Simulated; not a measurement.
# YbAs (Fm-3m): phonon-mediated transition temperature, part 2 of 2

Aim: the phonon-mediated transition temperature of YbAs (Fm-3m) at ambient pressure, over a range of μ*. The cell shown first is a relaxed one, from steps not shown here.

DFT PBE, scalar-relativistic, plane waves, PAW.

So far, log mean phonon energy ħω_log (meV): step 2 (coupling and resistivity: q 2×2×2, k 6×6×6, scattering …) 12.9.

### Step 3. Resistivity: q 3×3×3, k 9×9×9, scattering 12×12×12

The next rung changes the q mesh, which sets the reach of the force constants and couplings; the k mesh of the density and its response.

The input, input.yaml:

```yaml
crystal:
  lattice:
    - [0.0, 2.9027676133, 2.9027676133]
    - [2.9027676133, 0.0, 2.9027676133]
    - [2.9027676133, 2.9027676133, 0.0]
  atoms:
    - { symbol: Yb, position: [0.0, 0.0, 0.0] }
    - { symbol: As, position: [0.5, 0.5, 0.5] }
kpoints:
  mp_grid: { grid: [9, 9, 9] }
hamiltonian:
  xc: pbe
scf:
  occupations: { method: methfessel_paxton, width: 0.2 }
output:
  eigenvalues: true
phonons:
  method: dfpt
  qmesh: [3, 3, 3]
  temperatures: { t_max: 1000, t_step: 50 }
  qpath:
    path:
      - [[0.0, 0.0, 0.0], [0.5, 0.0, 0.5], [0.625, 0.25, 0.625]]
      - [[0.375, 0.375, 0.75], [0.0, 0.0, 0.0], [0.5, 0.5, 0.5], [0.5, 0.25, 0.75], [0.5, 0.0, 0.5]]
    npoints: 10
  electrical_resistivity:
    mesh: [12, 12, 12]
    temperatures: [20.0, 50.0, 80.0, 100.0, 150.0, 200.0, 273.0, 300.0, 400.0, 500.0, 600.0, 800.0]
  superconductivity: { mesh: [12, 12, 12] }
```

Command:

```bash
> dft run input.yaml --threads 4 --pin off --max-ram 10240MiB --backend cpu --events-out ev --progress --plain --runs-dir out
```

Numbers of over 12 decimals in the logs are rounded to 6 here.

What it wrote:

```text
[...]
Crystal: 2 atoms, lattice volume = 48.918 Å³
Basis set: ecut = 420 eV, 941 PW (Γ), exchange–correlation on 60×60×60 points (8 copies of the dense FFT grid, shifted against one another)
Bands: 24, of which v1, the nominal top of the filled ones, is band 20 counted from 1 (19 counted from 0)
Symmetry: 48 space group operations
k-points: 35 of 729
[...]
SCF iter   1: F=—  HF=-18654.160695 eV  |F-HF|=—  |Δ(HF+E_count)|=         —  Δρ=1.15e-1  dr2=6.94e0  ethr=3.10e-3  ⟨swp⟩=4.8  Hψ=3357  notcnv=0
[...]
SCF iter  17: F=-18653.387259 eV  HF=-18653.387259 eV  |F-HF|=3.64e-12  |Δ(HF+E_count)|=  7.28e-12  S|Δr|=    0.00e0  Δρ=3.92e-8  dr2=7.46e-13  ethr=1.00e-12  ⟨swp⟩=5.9  Hψ=4803  notcnv=0
SCF 1 converged in 17 iterations: F = -18653.387259 eV  dr2 = 7.46e-13
[...]
NSCF: frozen V_eff on 35 k-points
[...]
SCF iter   1: F=—  HF=-18654.160695 eV  |F-HF|=—  |Δ(HF+E_count)|=         —  Δρ=1.15e-1  dr2=6.94e0  ethr=3.10e-3  ⟨swp⟩=4.8  Hψ=3357  notcnv=0
[...]
SCF iter  17: F=-18653.387259 eV  HF=-18653.387259 eV  |F-HF|=0.00e0  |Δ(HF+E_count)|=  7.28e-12  S|Δr|=    0.00e0  Δρ=3.92e-8  dr2=7.44e-13  ethr=1.00e-12  ⟨swp⟩=2.9  Hψ=2873  notcnv=0
SCF 2 converged in 17 iterations: F = -18653.387259 eV  dr2 = 7.44e-13
[...]
SCF converged after 17 iterations
[...]
Free energy (F): -18653.387259 eV
[...]
Internal energy: -18653.488150 eV  (E = F + TS)
E sigma→0 (E₀):  -18653.412482 eV
Entropy (-TS):   0.100891 eV (50.446 meV/atom)
Fermi energy:    11.490144 eV
[...]
--- Band table (eV; the first three rows and the last of 35) ---
  k-point 0: bands = [... 16 lower, 11.2792, 12.9473, 12.9473, 12.9473, 14.4493, 14.4493, 14.4493, 15.3403]
  k-point 1: bands = [... 16 lower, 11.2795, 12.0169, 12.4493, 12.4493, 14.6222, 14.7215, 14.7215, 16.0861]
  k-point 2: bands = [... 16 lower, 11.2803, 11.3898, 11.7493, 11.7493, 14.7718, 15.3188, 15.3188, 17.5229]
  k-point 34: bands = [... 16 lower, 11.2375, 11.2428, 11.3213, 11.3631, 15.3408, 15.9397, 16.6570, 18.2192]
[...]
ASR residual: 2.100e-5 → 0.000e0 eV/Å²; symmetrization residual: 2.392e-7 eV/Å²
  ASR residual per site (eV/Å²): 1.97e-5 2.10e-5
  Γ frequencies (cm⁻¹): 0.00 0.00 0.00 159.36 159.36 159.36
--- Phonons (arbitrary-q DFPT): 4 irreducible q on the 3×3×3 mesh ---
[...]
interpolated dispersion: 62 rows × 6 modes
[...]
--- Electrical resistivity: potentials and phonons of a 3×3×3 supercell ---
[...]
at the Fermi level of each mesh (of a tensor a third of its trace):
[...]
12×12×12                     1.7446              4.0251    0.1637    0.1897          12.898
          6×6×6                     1.5522              3.2235    0.1181    0.1565          13.029
          3×3×3                     0.8235              1.3275    0.0605    0.5872          12.749
  resistivity on the deck's mesh, µΩ·cm:
[...]
20.00     4.2437e-2              no     4.2437e-2     4.2437e-2     4.2437e-2       7.0875e-2         5.3477e-2
     50.00     8.1913e-1              no     8.1913e-1     8.1913e-1     8.1913e-1        1.0542e0         8.4584e-1
     80.00      2.2590e0              no      2.2590e0      2.2590e0      2.2590e0        2.6284e0          2.2628e0
    100.00      3.2749e0              no      3.2749e0      3.2749e0      3.2749e0        3.7143e0          3.2667e0
    150.00      5.7172e0              no      5.7172e0      5.7172e0      5.7172e0        6.3578e0          5.6890e0
    200.00      8.0472e0              no      8.0472e0      8.0472e0      8.0472e0        8.9185e0          8.0030e0
    273.00      1.1370e1              no      1.1370e1      1.1370e1      1.1370e1        1.2603e1          1.1302e1
    300.00      1.2592e1              no      1.2592e1      1.2592e1      1.2592e1        1.3964e1          1.2515e1
    400.00      1.7149e1              no      1.7149e1      1.7149e1      1.7150e1        1.9059e1          1.7030e1
    500.00      2.1823e1              no      2.1823e1      2.1823e1      2.1823e1        2.4294e1          2.1648e1
    600.00      2.6666e1              no      2.6666e1      2.6666e1      2.6666e1        2.9722e1          2.6415e1
    800.00      3.6991e1              no      3.6991e1      3.6991e1      3.6991e1        4.1294e1          3.6527e1
[...]
vibrations of 27 cells: unjudged by the run; compare a larger repeat
[...]
--- Superconductivity: potentials and phonons of a 3×3×3 supercell ---
           mesh         λ    ħω_log (meV)  μ* declared at (meV)
       12×12×12    0.1637          12.898               14.919
          6×6×6    0.1181          13.029               14.903
          3×3×3    0.0605          12.749               14.341
  λ by the species' shares of the modes' patterns: Yb 0.0739, As 0.0898
[...]
0.08      0.000         0.000    none_found    none_found    none_found    none_found     none_found
      0.10      0.000         0.000    none_found    none_found    none_found    none_found     none_found
      0.12      0.000         0.000    none_found    none_found    none_found    none_found     none_found
      0.13      0.000         0.000    none_found    none_found    none_found    none_found     none_found
      0.14      0.000         0.000    none_found    none_found    none_found    none_found     none_found
      0.16          -             -    none_found    none_found    none_found    none_found     none_found
      0.20          -             -    none_found    none_found    none_found    none_found     none_found
  none_found: no transition down to 0.1 K
[...]
vibrations of 27 cells: unjudged by the run; compare a larger repeat
[...]
```

Run time: 4 min. Hardware: 4 threads of Arm Neoverse V2, shared host; peak memory 3.3 GiB.

This step gave:

- zero point energy: 0.04195 eV/cell
- highest frequency, solved or plainly interpolated: 165 cm⁻¹
- Debye temperature (second moment): 222 K
- resistivity at 300 K: 12.59 μΩ cm
- coupling constant λ: 0.1637
- density of states at the Fermi level: 1.745 states/eV a spin and cell
- transport coupling constant λ_tr: 0.1897, 0.1897, 0.1897 (xx, yy, zz)
- Drude plasma energy: 4.025, 4.025, 4.025 eV (xx, yy, zz)
- resistivity times mean free path: 9.359, 9.359, 9.359 × 10⁻¹⁶ Ω m² (xx, yy, zz)
- second-moment phonon energy ħω₂: 14.92 meV
- coupling λ by branch: 0.0293, 0.0244, 0.0203, 0.0398, 0.0288, 0.0212 (branches by rank of frequency)

An empty cell: under 1 mK by a formula, or no transition down to the floor of the Eliashberg search. Transition temperatures:

```csv
μ*,McMillan Tc (K),Allen–Dynes Tc (K)
0.08,-,-
0.1,-,-
0.12,-,-
0.13,-,-
0.14,-,-
0.16,-,-
0.2,-,-
```

### Step 4. Resistivity: q 4×4×4, k 12×12×12, scattering 16×16×16

The next rung changes the q mesh, which sets the reach of the force constants and couplings; the k mesh of the density and its response; the scattering mesh, which samples the Fermi surface.

input.yaml, the sections that differ from step 3:

```yaml
kpoints:
  mp_grid: { grid: [12, 12, 12] }
phonons:
  method: dfpt
  qmesh: [4, 4, 4]
  temperatures: { t_max: 1000, t_step: 50 }
  qpath:
    path:
      - [[0.0, 0.0, 0.0], [0.5, 0.0, 0.5], [0.625, 0.25, 0.625]]
      - [[0.375, 0.375, 0.75], [0.0, 0.0, 0.0], [0.5, 0.5, 0.5], [0.5, 0.25, 0.75], [0.5, 0.0, 0.5]]
    npoints: 10
  electrical_resistivity:
    mesh: [16, 16, 16]
    temperatures: [20.0, 50.0, 80.0, 100.0, 150.0, 200.0, 273.0, 300.0, 400.0, 500.0, 600.0, 800.0]
  superconductivity: { mesh: [16, 16, 16] }
# crystal, hamiltonian, scf, output: as in step 3
```

What it wrote:

```text
[...]
Crystal: 2 atoms, lattice volume = 48.918 Å³
Basis set: ecut = 420 eV, 941 PW (Γ), exchange–correlation on 60×60×60 points (8 copies of the dense FFT grid, shifted against one another)
Bands: 24, of which v1, the nominal top of the filled ones, is band 20 counted from 1 (19 counted from 0)
Symmetry: 48 space group operations
k-points: 72 of 1728
[...]
SCF iter   1: F=—  HF=-18654.160787 eV  |F-HF|=—  |Δ(HF+E_count)|=         —  Δρ=1.15e-1  dr2=6.93e0  ethr=3.10e-3  ⟨swp⟩=4.6  Hψ=6911  notcnv=0
[...]
SCF iter  17: F=-18653.387244 eV  HF=-18653.387244 eV  |F-HF|=3.64e-12  |Δ(HF+E_count)|=  5.09e-11  S|Δr|=    0.00e0  Δρ=7.72e-8  dr2=2.18e-12  ethr=1.00e-12  ⟨swp⟩=7.1  Hψ=10012  notcnv=0
SCF 1 converged in 17 iterations: F = -18653.387244 eV  dr2 = 2.18e-12
[...]
SCF iter   1: F=—  HF=-18654.160787 eV  |F-HF|=—  |Δ(HF+E_count)|=         —  Δρ=1.15e-1  dr2=6.93e0  ethr=3.10e-3  ⟨swp⟩=4.6  Hψ=6911  notcnv=0
[...]
SCF iter  17: F=-18653.387244 eV  HF=-18653.387244 eV  |F-HF|=3.64e-12  |Δ(HF+E_count)|=  5.09e-11  S|Δr|=    0.00e0  Δρ=7.70e-8  dr2=2.18e-12  ethr=1.00e-12  ⟨swp⟩=4.0  Hψ=5939  notcnv=0
SCF 2 converged in 17 iterations: F = -18653.387244 eV  dr2 = 2.18e-12
[...]
SCF converged after 17 iterations
[...]
Free energy (F): -18653.387244 eV
[...]
Internal energy: -18653.491356 eV  (E = F + TS)
E sigma→0 (E₀):  -18653.413272 eV
Entropy (-TS):   0.104112 eV (52.056 meV/atom)
Fermi energy:    11.498573 eV
[...]
--- Band table (eV; the first three rows and the last of 72) ---
  k-point 0: bands = [... 16 lower, 11.2861, 12.9488, 12.9488, 12.9488, 14.4504, 14.4504, 14.4504, 15.3410]
  k-point 1: bands = [... 16 lower, 11.2863, 12.3139, 12.6332, 12.6332, 14.5921, 14.6183, 14.6183, 15.8109]
  k-point 2: bands = [... 16 lower, 11.2867, 11.5881, 12.0792, 12.0792, 14.6800, 14.9847, 14.9847, 16.7597]
  k-point 71: bands = [... 16 lower, 11.2451, 11.2451, 11.3285, 11.3612, 15.7820, 15.7820, 16.1907, 18.2430]
[...]
ASR residual: 3.772e-5 → 0.000e0 eV/Å²; symmetrization residual: 1.374e-7 eV/Å²
  ASR residual per site (eV/Å²): 3.77e-5 2.01e-5
  Γ frequencies (cm⁻¹): 0.00 0.00 0.00 159.77 159.77 159.77
--- Phonons (arbitrary-q DFPT): 8 irreducible q on the 4×4×4 mesh ---
[...]
interpolated dispersion: 62 rows × 6 modes
[...]
--- Electrical resistivity: potentials and phonons of a 4×4×4 supercell ---
[...]
at the Fermi level of each mesh (of a tensor a third of its trace):
[...]
16×16×16                     1.7051              3.9897    0.1640    0.1857          12.373
          8×8×8                     1.7806              3.6021    0.1311    0.1734          12.232
          4×4×4                     1.4442              2.7710    0.0959    0.1614          12.736
  resistivity on the deck's mesh, µΩ·cm:
[...]
20.00     4.8638e-2              no     4.8639e-2     4.8639e-2     4.8638e-2       7.9656e-2         6.9686e-2
     50.00     8.3790e-1              no     8.3790e-1     8.3790e-1     8.3790e-1        1.0722e0         8.8188e-1
     80.00      2.2758e0              no      2.2758e0      2.2758e0      2.2758e0        2.6382e0          2.3042e0
    100.00      3.2843e0              no      3.2843e0      3.2843e0      3.2843e0        3.7139e0          3.3072e0
    150.00      5.7020e0              no      5.7020e0      5.7020e0      5.7020e0        6.3270e0          5.7236e0
    200.00      8.0044e0              no      8.0044e0      8.0044e0      8.0044e0        8.8519e0          8.0302e0
    273.00      1.1283e1              no      1.1283e1      1.1283e1      1.1283e1        1.2472e1          1.1318e1
    300.00      1.2489e1              no      1.2489e1      1.2489e1      1.2489e1        1.3806e1          1.2528e1
    400.00      1.6985e1              no      1.6985e1      1.6985e1      1.6985e1        1.8785e1          1.7032e1
    500.00      2.1595e1              no      2.1595e1      2.1595e1      2.1595e1        2.3881e1          2.1646e1
    600.00      2.6373e1              no      2.6373e1      2.6373e1      2.6373e1        2.9151e1          2.6414e1
    800.00      3.6545e1              no      3.6545e1      3.6545e1      3.6545e1        4.0349e1          3.6526e1
[...]
vibrations of 64 cells: unjudged by the run; compare a larger repeat
[...]
--- Superconductivity: potentials and phonons of a 4×4×4 supercell ---
           mesh         λ    ħω_log (meV)  μ* declared at (meV)
       16×16×16    0.1640          12.373               14.708
          8×8×8    0.1311          12.232               14.506
          4×4×4    0.0959          12.736               14.429
  λ by the species' shares of the modes' patterns: Yb 0.0747, As 0.0893
[...]
0.08      0.000         0.000    none_found    none_found    none_found    none_found     none_found
      0.10      0.000         0.000    none_found    none_found    none_found    none_found     none_found
      0.12      0.000         0.000    none_found    none_found    none_found    none_found     none_found
      0.13      0.000         0.000    none_found    none_found    none_found    none_found     none_found
      0.14      0.000         0.000    none_found    none_found    none_found    none_found     none_found
      0.16          -             -    none_found    none_found    none_found    none_found     none_found
      0.20          -             -    none_found    none_found    none_found    none_found     none_found
  none_found: no transition down to 0.1 K
[...]
vibrations of 64 cells: unjudged by the run; compare a larger repeat
[...]
```

It took 17 min on 4 threads; peak memory 7.8 GiB.

Numbers from this step:

```
zero point energy                                 : 0.04186 eV/cell
highest frequency, solved or plainly interpolated : 165.1 cm⁻¹
resistivity at 300 K                              : 12.49 μΩ cm
coupling constant λ                               : 0.164
density of states at the Fermi level              : 1.705 states/eV a spin and cell
log mean phonon energy ħω_log                     : 12.37 meV
transport coupling constant λ_tr                  : 0.1857, 0.1857, 0.1857 (xx, yy, zz)
Drude plasma energy                               : 3.99, 3.99, 3.99 eV (xx, yy, zz)
resistivity times mean free path                  : 9.459, 9.459, 9.459 × 10⁻¹⁶ Ω m² (xx, yy, zz)
second-moment phonon energy ħω₂                   : 14.71 meV
coupling λ by branch                              : 0.0308, 0.0247, 0.0204, 0.0401, 0.0278, 0.0203 (branches by rank of frequency)
```

An empty cell: under 1 mK by a formula, or no transition down to the floor of the Eliashberg search. Transition temperatures:

```csv
μ*,McMillan Tc (K),Allen–Dynes Tc (K)
0.08,-,-
0.1,-,-
0.12,-,-
0.13,-,-
0.14,-,-
0.16,-,-
0.2,-,-
```

The Eliashberg function α²F has structure finer than the step of the table below, so its rows give means over 1 meV, whole bins alone (the curve runs from 0.08 to 20.4 meV). Peaks (meV: height): α²F 12.2: 0.0659, 16.6: 0.223, 19.8: 0.531; α²F tr 12.2: 0.0901, 16.6: 0.317, 19.8: 0.483.

Table of Eliashberg function α²F by phonon energy; means over each step:

```csv
phonon energy (meV),α²F,α²F tr
1,2.3e-4,3.6e-5
2,0.00196,7.4e-4
3,0.00389,0.00257
4,0.00572,0.00487
5,0.00737,0.00691
6,0.0106,0.00968
7,0.0263,0.0227
8,0.0460,0.0441
9,0.0547,0.0618
10,0.0531,0.0629
11,0.0433,0.0533
12,0.0519,0.0683
13,0.0214,0.0331
14,5.8e-4,0.00106
15,0,0
16,0.0602,0.0831
17,0.183,0.246
18,0.185,0.233
19,0.205,0.225
```

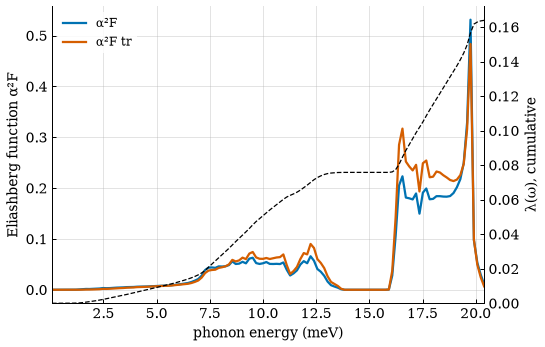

Eliashberg function α²F, plotted against phonon energy. The dashed line is the running λ.

The Eliashberg function α²F has structure finer than the step of the table below, so its rows give means over 1 meV, whole bins alone (the curve runs from 0.08 to 20.4 meV). Peaks (meV: height): α²F 12.2: 0.0659, 16.6: 0.223, 19.8: 0.531; Yb 9.5: 0.0496, 12.2: 0.0608, 19.8: 0.149; As 16.6: 0.211, 19.8: 0.382.

Eliashberg function α²F against phonon energy; means over each step:

```csv
phonon energy (meV),α²F,Yb,As
1,2.3e-4,1.6e-4,6.7e-5
2,0.00196,0.00135,5.9e-4
3,0.00389,0.00271,0.00116
4,0.00572,0.00399,0.00172
5,0.00737,0.00519,0.00217
6,0.0106,0.00753,0.00304
7,0.0263,0.0191,0.00719
8,0.0460,0.0340,0.0119
9,0.0547,0.0419,0.0127
10,0.0531,0.0435,0.00957
11,0.0433,0.0379,0.00546
12,0.0519,0.0471,0.00486
13,0.0214,0.0198,0.00158
14,5.8e-4,5.6e-4,2.1e-5
15,0,0,0
16,0.0602,0.00239,0.0579
17,0.183,0.0170,0.166
18,0.185,0.0274,0.158
19,0.205,0.0476,0.157
```

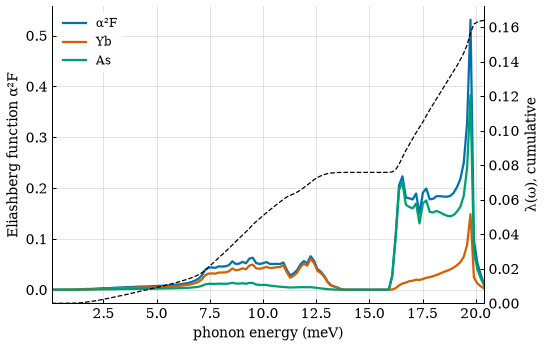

Eliashberg function α²F, plotted against phonon energy. The dashed line is the running λ.

### Step 5. Summary of results

```
meshes                        : q 4×4×4, k 12×12×12, scattering 16×16×16
coupling constant λ           : 0.164
log mean phonon energy ħω_log : 12.4 meV
```

In words: In the last run (PBE, q 4×4×4, k 12×12×12, scattering 16×16×16), with λ = 0.16 and ħω_log = 12.4 meV, Tc at μ* = 0.13 is under 1 mK by the formulas. In that run Allen and Dynes's formula gives no transition above 0.05 K at μ* = 0.10 or more. By the run's own test λ is not converged in the fine mesh: it moves by 20 % between the two finest, and by up to 28 % in the other runs. The run's transport test calls it not converged in the mesh; ρ(300 K) moves by 9 % in the component that moves most. Over the runs, λ takes the values 0.160, 0.164 and 0.164, in the order shown. In this family the pairing and the mass enhancement may come from spin or valence fluctuations and not from phonons. μ* is a typed number, phonons are harmonic, and spin fluctuations are left out; with λ this near or under μ*(1 + 0.62 λ), the formulas give Tc only to its order of magnitude, or none.

[Logs are printed without paths, hosts, clocks, repeated set-up lines and the standing remarks that a program may print on its own settings, such as how far it seeks lower states.]

[Hosts, paths, dates, database ids (printed as entryN), source tags and the programs' standing remarks are cut or masked in the printed files.]
